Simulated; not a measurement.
# Molecular dynamics of BSi4NH12

BSi4NH12, computed with RKS r2SCAN-rvv10/6-31G*.

The geometry comes from this level: PBE0-D4/def2-TZVP. Figures and captions count atoms from 1; the log counts them from 0 in places.

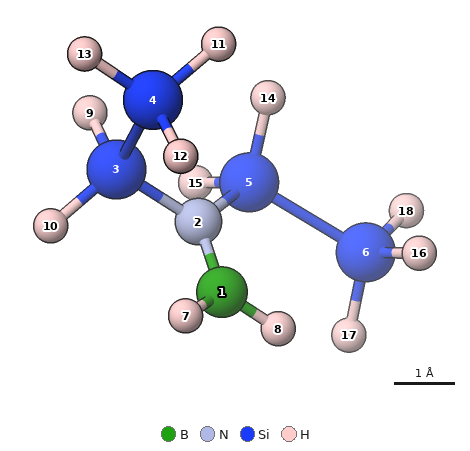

**Figure 1.** The structure as given in the input (ball-and-stick view, seen at a tilt; atoms are numbered from 1 in the order of the input).

The input
```yaml
crystal:
  periodic: [false, false, false]
  atoms:
    - {symbol: B, position_ang: [0.288195, -0.075686, -1.661805]}
    - {symbol: N, position_ang: [-0.405110, -0.154983, -0.441830]}
    - {symbol: Si, position_ang: [-0.818347, -1.749840, 0.189407]}
    - {symbol: Si, position_ang: [1.066815, -2.763343, 1.136720]}
    - {symbol: Si, position_ang: [-0.835393, 1.271192, 0.493706]}
    - {symbol: Si, position_ang: [0.100566, 3.218508, -0.401778]}
    - {symbol: H, position_ang: [0.567516, -1.083750, -2.252665]}
    - {symbol: H, position_ang: [0.603401, 0.990807, -2.114203]}
    - {symbol: H, position_ang: [-1.863655, -1.550577, 1.232392]}
    - {symbol: H, position_ang: [-1.389882, -2.583350, -0.899748]}
    - {symbol: H, position_ang: [1.604841, -1.900184, 2.222931]}
    - {symbol: H, position_ang: [2.121392, -2.941959, 0.102817]}
    - {symbol: H, position_ang: [0.715607, -4.092789, 1.706050]}
    - {symbol: H, position_ang: [-0.358170, 1.070933, 1.891968]}
    - {symbol: H, position_ang: [-2.319303, 1.384804, 0.561193]}
    - {symbol: H, position_ang: [1.580355, 3.109303, -0.488025]}
    - {symbol: H, position_ang: [-0.453331, 3.525637, -1.745847]}
    - {symbol: H, position_ang: [-0.243096, 4.336775, 0.520518]}
basis:
  gaussian: {orbitals: "6-31G*"}
hamiltonian: {xc: {name: r2SCAN}, dispersion: rvv10}
md: {timestep: 0.5 fs, n_steps: 30, ensemble: nvt_nose_hoover, temperature: 700, initial_velocities: maxwell_boltzmann, seed: 904}
```

Machine: 4 threads of Arm Neoverse V1, 23 GiB of memory available, shared host.

Launched with:
```bash
dft run in.yaml --threads 4 --pin off --events-out ev --progress --plain --max-ram 11315MiB
```

The program's output
```
Functional definition: r2SCAN+rVV10
  name "r2SCAN+rVV10"
  cite "Furness, Kaplan, Ning, Perdew & Sun, J. Phys. Chem. Lett. 11, 8208 (2020) doi:10.1021/acs.jpclett.0c02405"
  cite "Furness, Kaplan, Ning, Perdew & Sun, J. Phys. Chem. Lett. 11, 9248 (2020) doi:10.1021/acs.jpclett.0c03077"
  cite "Vydrov & Van Voorhis, J. Chem. Phys. 133, 244103 (2010) doi:10.1063/1.3521275"
  cite "Sabatini, Gorni & de Gironcoli, Phys. Rev. B 87, 041108(R) (2013) doi:10.1103/PhysRevB.87.041108"
  cite "Ning et al., Phys. Rev. B 106, 075422 (2022) doi:10.1103/PhysRevB.106.075422"
  parent "r2scan"
  parameter k0 = 0.174
  parameter k1 = 0.065
  parameter a1 = 4.9479
  exchange = r2scan_x(k0 = k0, k1 = k1, a1 = a1)
  correlation = r2scan_c + rvv10(11.95, 0.0093)
1681 factors; their error is unknown
mean field evaluation 1: about -33857.9718 eV, gradient 5.4e1 eV
mean field evaluation 2: about -33838.6528 eV, gradient 1.0e2 eV
mean field evaluation 4: about -33864.0189 eV, gradient 4.7e0 eV
mean field evaluation 8: about -33864.0904 eV, gradient 2.8e-2 eV
mean field evaluation 16: about -33863.9313 eV, gradient 2.4e-5 eV
mean field -33863.93132332 eV, -1244.4765223349 hartree, gradient 2.3e-6 eV, S^2 0.000000; 0 other end points of the search recorded, 0 dependent functions left out
the calculation of the forces begins
reference -33863.93133905 eV, -1244.4765229132 hartree; 40, 40 occupied and 90, 90 virtual orbitals, 1681 factors
md step     0: t =     0.00 fs  T =   700.0 K  F+E_penalty+E_count = -33863.93132332 eV  E_kin = 1.447712 eV  conserved = -33862.48361133 eV  (28 SCF iters)
these checks for a lower state are left out or cut short: starts, cluster_reference, orbital_swaps, neighbouring_geometries, increment
1681 factors; their error is unknown
mean field -33863.90027262 eV, -1244.4753812426 hartree, gradient 2.1e-5 eV, S^2 0.000000; 0 other end points of the search recorded, 0 dependent functions left out
the calculation of the forces begins
reference -33863.90028835 eV, -1244.4753818207 hartree; 40, 40 occupied and 90, 90 virtual orbitals, 1681 factors
md step     1: t =     0.50 fs  T =   685.2 K  F+E_penalty+E_count = -33863.90027262 eV  E_kin = 1.417083 eV  conserved = -33862.48318932 eV  (28 SCF iters)
[... from here on the SCF iterations and repeated set-up lines of each step are left out, up to the last step ...]
md step     2: t =     1.00 fs  T =   644.5 K  F+E_penalty+E_count = -33863.81508542 eV  E_kin = 1.332941 eV  conserved = -33862.48214681 eV  (28 SCF iters)
md step     3: t =     1.50 fs  T =   585.7 K  F+E_penalty+E_count = -33863.69207177 eV  E_kin = 1.211410 eV  conserved = -33862.48067130 eV  (28 SCF iters)
md step     4: t =     2.00 fs  T =   519.9 K  F+E_penalty+E_count = -33863.55433785 eV  E_kin = 1.075292 eV  conserved = -33862.47907016 eV  (28 SCF iters)
md step     5: t =     2.50 fs  T =   459.0 K  F+E_penalty+E_count = -33863.42689166 eV  E_kin = 0.949219 eV  conserved = -33862.47772378 eV  (28 SCF iters)
md step     6: t =     3.00 fs  T =   412.9 K  F+E_penalty+E_count = -33863.33074687 eV  E_kin = 0.853876 eV  conserved = -33862.47696086 eV  (28 SCF iters)
md step     7: t =     3.50 fs  T =   387.4 K  F+E_penalty+E_count = -33863.27788486 eV  E_kin = 0.801108 eV  conserved = -33862.47692056 eV  (28 SCF iters)
md step     8: t =     4.00 fs  T =   382.8 K  F+E_penalty+E_count = -33863.26908407 eV  E_kin = 0.791795 eV  conserved = -33862.47750140 eV  (28 SCF iters)
md step     9: t =     4.50 fs  T =   395.1 K  F+E_penalty+E_count = -33863.29536374 eV  E_kin = 0.817227 eV  conserved = -33862.47843647 eV  (28 SCF iters)
md step    10: t =     5.00 fs  T =   417.3 K  F+E_penalty+E_count = -33863.34198566 eV  E_kin = 0.862967 eV  conserved = -33862.47942792 eV  (27 SCF iters)
md step    11: t =     5.50 fs  T =   441.6 K  F+E_penalty+E_count = -33863.39302201 eV  E_kin = 0.913306 eV  conserved = -33862.48025929 eV  (28 SCF iters)
md step    12: t =     6.00 fs  T =   461.6 K  F+E_penalty+E_count = -33863.43481579 eV  E_kin = 0.954687 eV  conserved = -33862.48082967 eV  (28 SCF iters)
md step    13: t =     6.50 fs  T =   472.6 K  F+E_penalty+E_count = -33863.45774303 eV  E_kin = 0.977496 eV  conserved = -33862.48112793 eV  (29 SCF iters)
md step    14: t =     7.00 fs  T =   472.2 K  F+E_penalty+E_count = -33863.45660117 eV  E_kin = 0.976498 eV  conserved = -33862.48118275 eV  (28 SCF iters)
md step    15: t =     7.50 fs  T =   459.6 K  F+E_penalty+E_count = -33863.43028743 eV  E_kin = 0.950545 eV  conserved = -33862.48103292 eV  (28 SCF iters)
md step    16: t =     8.00 fs  T =   436.2 K  F+E_penalty+E_count = -33863.38128003 eV  E_kin = 0.902084 eV  conserved = -33862.48070504 eV  (28 SCF iters)
md step    17: t =     8.50 fs  T =   404.5 K  F+E_penalty+E_count = -33863.31516259 eV  E_kin = 0.836662 eV  conserved = -33862.48023148 eV  (29 SCF iters)
md step    18: t =     9.00 fs  T =   368.6 K  F+E_penalty+E_count = -33863.24000288 eV  E_kin = 0.762284 eV  conserved = -33862.47967101 eV  (28 SCF iters)
md step    19: t =     9.50 fs  T =   332.9 K  F+E_penalty+E_count = -33863.16538026 eV  E_kin = 0.688462 eV  conserved = -33862.47908857 eV  (27 SCF iters)
md step    20: t =    10.00 fs  T =   302.2 K  F+E_penalty+E_count = -33863.10123091 eV  E_kin = 0.625063 eV  conserved = -33862.47855246 eV  (28 SCF iters)
md step    21: t =    10.50 fs  T =   281.0 K  F+E_penalty+E_count = -33863.05668294 eV  E_kin = 0.581161 eV  conserved = -33862.47812101 eV  (29 SCF iters)
md step    22: t =    11.00 fs  T =   272.7 K  F+E_penalty+E_count = -33863.03900177 eV  E_kin = 0.563954 eV  conserved = -33862.47786782 eV  (28 SCF iters)
md step    23: t =    11.50 fs  T =   279.2 K  F+E_penalty+E_count = -33863.05232300 eV  E_kin = 0.577472 eV  conserved = -33862.47790842 eV  (29 SCF iters)
md step    24: t =    12.00 fs  T =   300.2 K  F+E_penalty+E_count = -33863.09592802 eV  E_kin = 0.620906 eV  conserved = -33862.47834707 eV  (29 SCF iters)
md step    25: t =    12.50 fs  T =   332.3 K  F+E_penalty+E_count = -33863.16283202 eV  E_kin = 0.687296 eV  conserved = -33862.47917158 eV  (29 SCF iters)
md step    26: t =    13.00 fs  T =   369.4 K  F+E_penalty+E_count = -33863.24013348 eV  E_kin = 0.763937 eV  conserved = -33862.48019579 eV  (29 SCF iters)
md step    27: t =    13.50 fs  T =   403.9 K  F+E_penalty+E_count = -33863.31192455 eV  E_kin = 0.835232 eV  conserved = -33862.48111239 eV  (29 SCF iters)
md step    28: t =    14.00 fs  T =   429.0 K  F+E_penalty+E_count = -33863.36390676 eV  E_kin = 0.887151 eV  conserved = -33862.48164700 eV  (29 SCF iters)
md step    29: t =    14.50 fs  T =   440.6 K  F+E_penalty+E_count = -33863.38751548 eV  E_kin = 0.911224 eV  conserved = -33862.48169231 eV  (29 SCF iters)
these checks for a lower state are left out or cut short: starts, cluster_reference, orbital_swaps, neighbouring_geometries, increment
1681 factors; their error is unknown
mean field -33863.38159575 eV, -1244.4563202194 hartree, gradient 8.3e-6 eV, S^2 0.000000; 0 other end points of the search recorded, 0 dependent functions left out
the calculation of the forces begins
reference -33863.38161151 eV, -1244.4563207984 hartree; 40, 40 occupied and 90, 90 virtual orbitals, 1681 factors
1681 factors; their error is unknown
mean field evaluation 256: about -33863.5421 eV, gradient 2.5e-1 eV
mean field -33863.38159575 eV, -1244.4563202194 hartree, gradient 1.0e-5 eV, S^2 0.000000; 1 other end points of the search recorded, 0 dependent functions left out
the calculation of the forces begins
reference -33863.38161151 eV, -1244.4563207984 hartree; 40, 40 occupied and 90, 90 virtual orbitals, 1681 factors
md step    30: t =    15.00 fs  T =   438.2 K  F+E_penalty+E_count = -33863.38159575 eV  E_kin = 0.906194 eV  conserved = -33862.48133543 eV  (27 SCF iters)
```

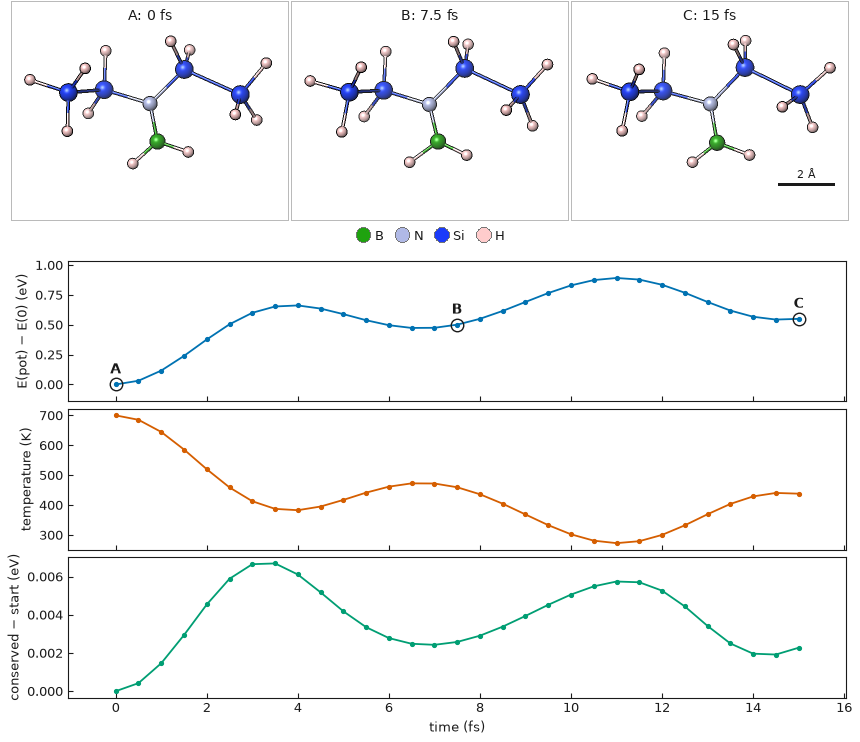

**Figure 2.** Frames of the molecular dynamics (ball-and-stick, seen at a tilt) above the curves, on which the letters mark them. The trajectory kept here has 31 frames over 15 fs. The temperature starts at 700 K, ranges from 273 to 700 K and averages 366 K over the second half. The potential energy ends 0.550 eV above its first value. The conserved quantity stays within 0.0067 eV. After an unweighted best fit of the last frame on the first, the root-mean-square displacement is 0.23 Å, and H16 has moved furthest (0.50 Å).

```
Total energy: -33863.38161151 eV, -1244.4563207984 hartree
Atom 0 at     0.281451    -0.099191    -1.715290 Å, force    -0.916301     2.804984     1.199131 eV/Å
Atom 1 at    -0.554285    -0.160827    -0.530248 Å, force     0.704509     0.743327    -0.215931 eV/Å
Atom 2 at    -0.816540    -1.797075     0.143219 Å, force     0.472202     0.833078     0.546594 eV/Å
Atom 3 at     1.103509    -2.699849     1.170652 Å, force    -0.557040    -0.799651     0.022406 eV/Å
Atom 4 at    -0.866336     1.304453     0.546824 Å, force     0.115082    -0.664953    -0.536719 eV/Å
Atom 5 at     0.133225     3.215527    -0.392614 Å, force     0.012411    -0.739946     0.238949 eV/Å
Atom 6 at     0.670188    -1.070292    -2.151231 Å, force     0.564927    -1.664113    -0.877539 eV/Å
Atom 7 at     0.611636     1.012505    -2.241971 Å, force    -0.422984    -1.208523     0.652379 eV/Å
Atom 8 at    -1.925984    -1.621560     1.117789 Å, force    -0.090277    -0.173714     0.080080 eV/Å
Atom 9 at    -1.178359    -2.800464    -0.874376 Å, force    -0.142093    -0.052831    -0.284157 eV/Å
Atom 10 at     1.826238    -2.090040     2.316203 Å, force    -0.034456     0.287734    -0.081339 eV/Å
Atom 11 at     2.033953    -3.137406     0.108078 Å, force     0.319161     0.205046    -0.175191 eV/Å
Atom 12 at     0.580480    -4.019903     1.665511 Å, force     0.010516     0.097406     0.114609 eV/Å
Atom 13 at    -0.119315     1.181729     1.852432 Å, force    -0.054515    -0.207514    -0.227884 eV/Å
Atom 14 at    -2.294100     1.317556     0.955617 Å, force    -0.147268     0.004502    -0.143510 eV/Å
Atom 15 at     1.497084     2.691588    -0.156123 Å, force     0.427818     0.263262    -0.124421 eV/Å
Atom 16 at    -0.069381     3.375904    -1.843009 Å, force    -0.125128     0.251918    -0.168607 eV/Å
Atom 17 at    -0.042043     4.462633     0.396884 Å, force    -0.136563     0.019987    -0.018850 eV/Å
Dipole moment:    -0.127460     0.162089     0.079897 e Å
```

Trajectory as extended XYZ (Å, eV, eV/Å), 6 of the 31 frames kept, from step=0 to step=30
```
18
Properties=species:S:1:pos:R:3:forces:R:3 step=0 time_fs=0.0 energy=-33863.93132 temperature=700.0
B     0.2882   -0.0757   -1.6618    0.1584  -0.0178  -0.2865
N    -0.4051   -0.1550   -0.4418   -0.0169   0.0244   0.0026
Si   -0.8183   -1.7498    0.1894    0.0028  -0.2752   0.1273
Si    1.0668   -2.7633    1.1367   -0.0978   0.0477  -0.0487
Si   -0.8354    1.2712    0.4937   -0.0177   0.2864   0.1028
Si    0.1006    3.2185   -0.4018   -0.0565  -0.0756   0.0543
H     0.5675   -1.0837   -2.2527    0.0194  -0.0604  -0.0361
H     0.6034    0.9908   -2.1142    0.0219   0.0561  -0.0366
H    -1.8637   -1.5506    1.2324   -0.0526  -0.0128   0.0323
H    -1.3899   -2.5833   -0.8997   -0.0368  -0.0383  -0.0330
H     1.6048   -1.9002    2.2229    0.0376   0.0188   0.0443
H     2.1214   -2.9420    0.1028    0.0514  -0.0119  -0.0239
H     0.7156   -4.0928    1.7061    0.0070  -0.0590   0.0334
H    -0.3582    1.0709    1.8920    0.0013   0.0046   0.0694
H    -2.3193    1.3848    0.5612   -0.0638   0.0129   0.0276
H     1.5804    3.1093   -0.4880    0.0574   0.0117  -0.0070
H    -0.4533    3.5256   -1.7458   -0.0113   0.0284  -0.0495
H    -0.2431    4.3368    0.5205   -0.0038   0.0600   0.0273
18
Properties=species:S:1:pos:R:3:forces:R:3 step=6 time_fs=3.0 energy=-33863.33075 temperature=412.9
B     0.2732   -0.0781   -1.6641    0.7302   2.5095  -0.5505
N    -0.4286   -0.1759   -0.4726   -0.6265   1.1945   1.1080
Si   -0.8173   -1.7546    0.1819   -0.5006  -1.4389  -1.0980
Si    1.0750   -2.7491    1.1440    0.1303   1.0141   0.0679
Si   -0.8383    1.2788    0.5095   -1.5042   0.2449  -2.0710
Si    0.1047    3.2232   -0.4023    0.4311  -0.9036   1.1996
H     0.5862   -1.0473   -2.1495    0.5659  -1.7731  -1.1936
H     0.6646    1.0203   -2.1905   -0.6282  -1.1203   0.7245
H    -1.8666   -1.5496    1.2184   -0.1030  -0.0477  -0.0180
H    -1.3876   -2.7117   -1.0069    0.5885   1.0705   1.3919
H     1.6492   -1.9364    2.2978   -0.1313  -0.2191  -0.5224
H     2.0692   -3.0442    0.0954    0.3376   0.2090  -0.1732
H     0.7220   -4.0413    1.6489   -0.4073  -1.0902   0.5721
H    -0.3419    1.1411    1.8091    0.7615  -0.3901   1.9480
H    -2.3702    1.3855    0.6568    0.7599  -0.0960  -0.1174
H     1.5666    2.9831   -0.3972    0.2013   0.1029  -0.0667
H    -0.3520    3.4341   -1.7308   -0.4640   0.4398  -1.2719
H    -0.1803    4.3411    0.5176   -0.1411   0.2936   0.0706
18
Properties=species:S:1:pos:R:3:forces:R:3 step=12 time_fs=6.0 energy=-33863.43482 temperature=461.6
B     0.2645   -0.0647   -1.6715    1.4489  -0.4609  -1.2656
N    -0.4557   -0.1898   -0.4968   -0.7913   1.9046   1.4661
Si   -0.8176   -1.7636    0.1713   -0.3886  -1.4580  -0.9187
Si    1.0834   -2.7323    1.1515    0.0244  -0.1507   0.0254
Si   -0.8452    1.2871    0.5200   -0.9347  -0.1856  -0.8449
Si    0.1101    3.2253   -0.3997    0.4623  -0.9706   0.4415
H     0.6421   -1.1291   -2.1308   -0.1320   0.2823  -0.3006
H     0.6767    0.9664   -2.2112   -0.5397  -0.4053   0.5061
H    -1.8777   -1.5528    1.2027   -0.0506  -0.0875  -0.0867
H    -1.3392   -2.7551   -1.0039    0.5004   1.0990   1.3622
H     1.6838   -1.9890    2.3317   -0.0820  -0.1102  -0.5458
H     2.0428   -3.1284    0.0763    0.2063   0.4387   0.0819
H     0.6978   -4.0687    1.6347   -0.2794  -0.3025   0.3470
H    -0.2710    1.1818    1.8649    0.2508  -0.3086   0.4553
H    -2.3622    1.3786    0.7429    0.6748  -0.1125  -0.1750
H     1.5666    2.8664   -0.3124   -0.1058   0.2693  -0.1477
H    -0.2838    3.3767   -1.8066   -0.1116   0.3941  -0.2507
H    -0.1288    4.3680    0.5187   -0.1523   0.1646  -0.1498
18
Properties=species:S:1:pos:R:3:forces:R:3 step=18 time_fs=9.0 energy=-33863.24000 temperature=368.6
B     0.2662   -0.0549   -1.6873    0.6770  -3.6697   0.0269
N    -0.4874   -0.1920   -0.5124   -0.3675   2.1049   0.9372
Si   -0.8190   -1.7767    0.1582    0.3148  -0.0431   0.6442
Si    1.0919   -2.7161    1.1590   -0.4669  -1.7783  -0.3494
Si   -0.8548    1.2949    0.5278    0.6856  -0.6035   0.4906
Si    0.1169    3.2245   -0.3958    0.3622  -0.8143  -0.5486
H     0.6896   -1.1970   -2.1427   -0.5950   1.4369   0.1988
H     0.6484    0.8891   -2.1956    0.2405   1.6093  -0.5496
H    -1.8931   -1.5635    1.1800    0.0079  -0.1311  -0.0974
H    -1.2518   -2.7123   -0.8938   -0.1820  -0.1414  -0.1770
H     1.7131   -2.0491    2.3226    0.1883   0.2561  -0.0349
H     2.0339   -3.1755    0.0642    0.0262   0.5628   0.3361
H     0.6509   -4.1204    1.6495    0.0687   0.8296  -0.0510
H    -0.1792    1.1959    1.9611   -0.4885  -0.1682  -1.2278
H    -2.3024    1.3625    0.8153   -0.2705  -0.0606  -0.0520
H     1.5585    2.7728   -0.2404   -0.2895   0.4264  -0.2411
H    -0.2260    3.3530   -1.9030    0.2029   0.2830   1.0690
H    -0.0899    4.4081    0.5068   -0.1143  -0.0987  -0.3739
18
Properties=species:S:1:pos:R:3:forces:R:3 step=24 time_fs=12.0 energy=-33863.09593 temperature=300.2
B     0.2736   -0.0710   -1.7038    0.1053  -1.7427   0.5823
N    -0.5214   -0.1815   -0.5223    0.1824   1.6865   0.3050
Si   -0.8193   -1.7897    0.1474    1.1529   2.1740   2.6033
Si    1.0989   -2.7050    1.1655   -0.8436  -2.0456  -0.4723
Si   -0.8625    1.3008    0.5368    1.4378  -0.7695   0.4080
Si    0.1247    3.2212   -0.3933    0.1948  -0.7209  -0.6405
H     0.6909   -1.1541   -2.1423   -0.3197   0.6335  -0.0442
H     0.6313    0.9250   -2.2142   -0.0325   0.6495  -0.1178
H    -1.9084   -1.5855    1.1495   -0.0208  -0.1655  -0.0156
H    -1.1821   -2.6897   -0.8067   -0.9291  -1.9404  -2.2191
H     1.7578   -2.0883    2.3093    0.3199   0.4712   0.3018
H     2.0292   -3.1758    0.0782    0.0966   0.4621   0.2075
H     0.6083   -4.1082    1.6623    0.1994   0.9629  -0.1386
H    -0.1251    1.1948    1.9625   -0.6170  -0.1307  -1.3983
H    -2.2642    1.3410    0.8835   -0.9252  -0.0209   0.0774
H     1.5287    2.7147   -0.1884   -0.0407   0.4205  -0.2401
H    -0.1533    3.3542   -1.9165    0.1481   0.2336   1.1226
H    -0.0612    4.4412    0.4648   -0.1088  -0.1576  -0.3213
18
Properties=species:S:1:pos:R:3:forces:R:3 step=30 time_fs=15.0 energy=-33863.38160 temperature=438.2
B     0.2815   -0.0992   -1.7153   -0.9163   2.8050   1.1991
N    -0.5543   -0.1608   -0.5302    0.7045   0.7433  -0.2159
Si   -0.8165   -1.7971    0.1432    0.4722   0.8331   0.5466
Si    1.1035   -2.6998    1.1707   -0.5570  -0.7997   0.0224
Si   -0.8663    1.3045    0.5468    0.1151  -0.6650  -0.5367
Si    0.1332    3.2155   -0.3926    0.0124  -0.7399   0.2389
H     0.6702   -1.0703   -2.1512    0.5649  -1.6641  -0.8775
H     0.6116    1.0125   -2.2420   -0.4230  -1.2085   0.6524
H    -1.9260   -1.6216    1.1178   -0.0903  -0.1737   0.0801
H    -1.1784   -2.8005   -0.8744   -0.1421  -0.0528  -0.2842
H     1.8262   -2.0900    2.3162   -0.0345   0.2877  -0.0813
H     2.0340   -3.1374    0.1081    0.3192   0.2050  -0.1752
H     0.5805   -4.0199    1.6655    0.0105   0.0974   0.1146
H    -0.1193    1.1817    1.8524   -0.0545  -0.2075  -0.2279
H    -2.2941    1.3176    0.9556   -0.1473   0.0045  -0.1435
H     1.4971    2.6916   -0.1561    0.4278   0.2633  -0.1244
H    -0.0694    3.3759   -1.8430   -0.1251   0.2519  -0.1686
H    -0.0420    4.4626    0.3969   -0.1366   0.0200  -0.0188
```

Results in brief

- outcome: finished
- mean temperature over the second half: 366 K
- trajectory: 30 steps, 15 fs
- ensemble: nvt_nose_hoover
- temperature in the input: 700 K
- time step: 0.5 fs
- potential energy (last step): −33863.3816 eV
- SCF solution under orbital rotations (last step): stable
- largest force (length of the vector) (last step): 3.185 eV/Å
- dipole moment (last step): 1.06 D
- wall time: 4.3 min (CPU time 17 min)
- peak memory: 0.76 GiB

Remarks

So short a trajectory is not equilibrated. The mean temperature stays far from the 700 K of the thermostat over the second half: the run isn't equilibrated.
